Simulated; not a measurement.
# CdSnAs₂ seen along its three axes

CdSnAs₂, tetragonal, space group I4̄2d (No. 122), with a = 6.103 Å and c = 12.004 Å. This is the relaxed structure, by PBEsol.

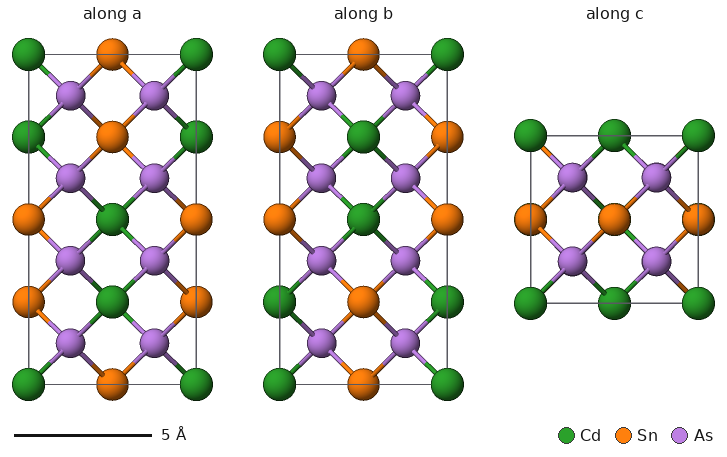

Down c the outline of the cell is a square, 6.10 Å on a side. The other two views show the cell's height c = 12.00 Å.

Atoms that lie behind one another merge in such a view: the 31 balls drawn show at 23 places down a, 23 places down b and 13 places down c.

The run says nothing on whether this crystal structure is the stable one.

Cost of the run (cell relaxation, PBEsol, CdSnAs2, 8 atoms, k-mesh 8×8×8, cutoff 420 eV): 2.7 min of wall time on 4 threads of Arm Neoverse V1, shared host.
